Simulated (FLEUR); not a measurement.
## Sc: 7 runs along one coordinate

System: Sc (Fm-3m, 1 atom in the cell).
Method: Kohn-Sham DFT of a periodic cell, PBE, all-electron, no spin polarisation (FLEUR MaX-R8.1 (later development tree)).

The 7 runs differ only in the geometry, by an even scaling of the cell at fixed fractional positions. The structure derives from an entry of the Crystallography Open Database.

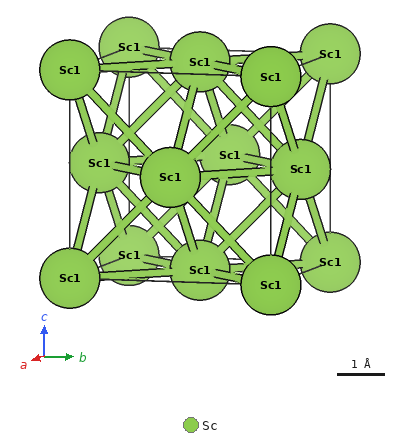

Figure 1. The structure of run 4 (ball-and-stick view of the cell 4 times as large as that of the calculation, set on its symmetry axes, seen slightly off an axis; atoms are numbered from 1 in the order of the input).

## Input of run 4
```
<?xml version="1.0" encoding="UTF-8" standalone="no"?>
<fleurInput fleurInputVersion="0.39">
   <comment>
      Sc                                                                                                  
   </comment>
   <calculationSetup>
      <cutoffs Kmax="4.1" Gmax="12.7" GmaxXC="12.7" numbands="0"/>
      <scfLoop itmax="60" minDistance="0.00001" maxIterBroyd="15" imix="Anderson" alpha="0.05" precondParam="0.0" spinf="2.0" sdNocoIR="T"/>
      <coreElectrons ctail="T" frcor="F" kcrel="0" coretail_lmax="0"/>
      <xcFunctional name="pbe" relativisticCorrections="F"/>
      <magnetism jspins="1"/>
      <soc l_soc="F" theta="0.0" phi="0.0" spav="F"/>
      <expertModes spex="0" secvar="F"/>
      <geometryOptimization l_f="T" forcealpha="1.0" forcemix="BFGS" epsdisp="0.0005" epsforce="0.0002"/>
      <ldaU l_linMix="F" mixParam="0.05" spinf="1.0"/>
   </calculationSetup>
   <cell>
      <bzIntegration valenceElectrons="11.0" mode="hist" fermiSmearingEnergy="0.00183747">
         <kPointListSelection listName="default-1"/>
         <!-- k-points included here -->
         <xi:include xmlns:xi="http://www.w3.org/2001/XInclude" href="kpts.xml"> </xi:include>
      </bzIntegration>
      <!-- symmetry operations included here -->
      <xi:include xmlns:xi="http://www.w3.org/2001/XInclude" href="sym.xml"> </xi:include>
      <bulkLattice scale="1.0">
         <bravaisMatrix>
            <row-1>    0.0000000000000000     4.2707810415959990     4.2707810415959990</row-1>
            <row-2>    4.2707810415959990     0.0000000000000000     4.2707810415959990</row-2>
            <row-3>    4.2707810415959990     4.2707810415959990     0.0000000000000000</row-3>
         </bravaisMatrix>
      </bulkLattice>
   </cell>
   <atomSpecies>
      <species name="Scandium (Sc)" element="Sc" atomicNumber="21">
         <mtSphere radius="2.66" gridPoints="879" logIncrement="0.014"/>
         <atomicCutoffs lmax="11" lnonsphr="8"/>
         <electronConfig flipSpins="F">
            <coreConfig>(1s1/2) (2s1/2) (2p1/2) (2p3/2)</coreConfig>
            <valenceConfig>(3s1/2) (3p1/2) (3p3/2) (4s1/2) (3d3/2) (3d5/2)</valenceConfig>
            <stateOccupation state="(3d3/2)" spinUp="0.200000" spinDown="0.200000"/>
            <stateOccupation state="(3d5/2)" spinUp="0.300000" spinDown="0.300000"/>
         </electronConfig>
         <energyParameters s="4" p="4" d="3" f="4"/>
         <lo type="SCLO" l="0" n="3" eDeriv="0"/>
         <lo type="SCLO" l="1" n="3" eDeriv="0"/>
         <lo type="SCLO" l="1" n="3" eDeriv="1"/>
         <lo type="SCLO" l="2" n="3" eDeriv="2"/>
         <lo type="SCLO" l="3" n="4" eDeriv="2"/>
      </species>
   </atomSpecies>
   <atomGroups>
      <atomGroup species="Scandium (Sc)">
         <relPos label="                   1">.0000000000 .0000000000 .0000000000</relPos>
         <force calculate="T" relaxXYZ="TTT"/>
      </atomGroup>
   </atomGroups>
   <output dos="F" band="F" slice="F">
      <checks vchk="F" cdinf="F"/>
      <bandDOS minEnergy="-.5*Htr" maxEnergy="0.5*Htr" sigma="0.015" storeEVData="T"/>
      <vacuumDOS vacdos="F" integ="F" star="F" nstars="0" locx1="0.0" locy1="0.0" locx2="0.0" locy2="0.0" nstm="0" tworkf="0.0"/>
      <unfoldingBand unfoldBand="F" supercellX="1" supercellY="1" supercellZ="1"/>
      <plotting iplot="0" polar="F">
         <plot TwoD="T" vec1="  1.0  0.0  0.0" vec2="  0.0  1.0  0.0" vec3="  0.0  0.0  1.0" zero="  0.0  0.0  0.0" file="plot"/>
      </plotting>
      <chargeDensitySlicing numkpt="0" minEigenval="0.0" maxEigenval="0.0" nnne="0" pallst="F"/>
      <specialOutput eonly="F"/>
      <moessbauerParams electricFieldGradient="T" isomerShift="T" coreHyperfine="T" valenceHyperfine="T"/>
      <magneticCircularDichroism mcd="F" energyLo="-10.0" energyUp="0.0"/>
   </output>
  <!-- We include the file relax.xml here to enable relaxations (see documentation) -->
  <xi:include xmlns:xi="http://www.w3.org/2001/XInclude" href="relax.xml"> <xi:fallback/> </xi:include>
</fleurInput>
```

Command:
```bash
inpgen -f crystal.txt -profile fastHighL; fleur_MPI
```

Lattice vectors (Å) and fractional positions of run 4:
```
   0.000000    2.260000    2.260000
   2.260000    0.000000    2.260000
   2.260000    2.260000    0.000000
Sc  0.000000  0.000000  0.000000
```

Run 6 has the same physical settings and fractional positions; its lattice vectors (Å) are:
```
   0.000000    2.289740    2.289740
   2.289740    0.000000    2.289740
   2.289740    2.289740    0.000000
```

## Results, with one run withheld

```tsv
run	volume per atom (Å³)	free energy per atom, from the lowest run given (meV)
1	21.701	68.35
2	22.163	47.30
3	22.625	30.52
4	23.086	17.70
5	23.548	8.52
6	24.010	?
7	24.472	0.00
```

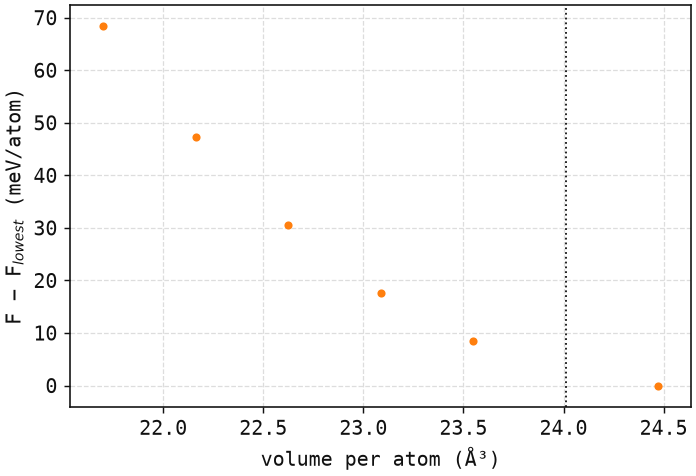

Figure 2. Free energy per atom of the runs given; the dotted line marks run 6.

What should run 6 give?

A cubic polynomial in V^(−2/3) (the Birch–Murnaghan form), fitted to the 6 runs given, misses them by at most 0.01 meV per atom. With x = V^(−2/3) − 0.12400 Å⁻², it reads F = 22.377 + 7464.2 x + 6.0142e+05 x² − 2.3099e+06 x³ (meV per atom). At run 6 it gives 2.70 meV per atom, and the run itself gives 2.71. The fit has no minimum inside this range.

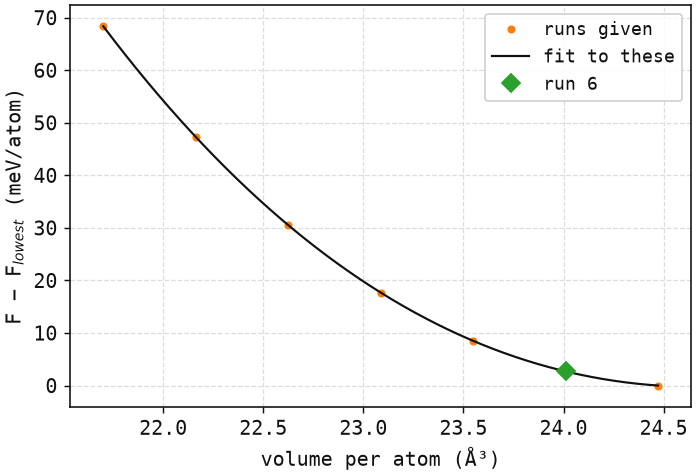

Figure 3. The fit and the withheld run.

## Output (run 6)
```
Welcome to FLEUR        (www.flapw.de)
      MaX-Release 8.1          (www.max-centre.eu)

 ========== k-point set info ==========
 Selected k-point list: default-1
 k-point list type: mesh
 10 x 10 x 10
 Number of k points: 47

 ------------Calculation Setup---------------------------
 Number of MPI-tasks      :            1
 Number of PE/node        :            1
 Number of OMP-threads    :            1
 Most efficient MPI parallelization for:
           1          47
 Additional eigenvalue parallelization possible
 Number of basis functions:          233
 Approximate size of matrices (H+S) per k-point:         0.001 GB
 --------------------------------------------------------

 Iteration:     1   Distance:       2.57635688 me/bohr^3

 Iteration:     2   Distance:       2.35643442 me/bohr^3

 Iteration:     3   Distance:       1.02602966 me/bohr^3

 Iteration:     4   Distance:       0.29798257 me/bohr^3

 Iteration:     5   Distance:       0.10770578 me/bohr^3

 Iteration:     6   Distance:       0.05223826 me/bohr^3

 Iteration:     7   Distance:       0.03726732 me/bohr^3

 Iteration:     8   Distance:       0.00115816 me/bohr^3

 Iteration:     9   Distance:       0.00114953 me/bohr^3

 Iteration:    10   Distance:       0.00004502 me/bohr^3

 Iteration:    11   Distance:       0.00006200 me/bohr^3

 Iteration:    12   Distance:       0.00000210 me/bohr^3

 ********************************************************************
 Run finished successfully
 Stop message:
   all done
 ********************************************************************
```

Wall-clock times: PBE equation of state (6 runs), 16 to 19 s each; PBE single point, 29 s. They ran on one thread of Arm Neoverse N1. This isn't a like-for-like benchmark. The hosts were shared, so the times are rough.
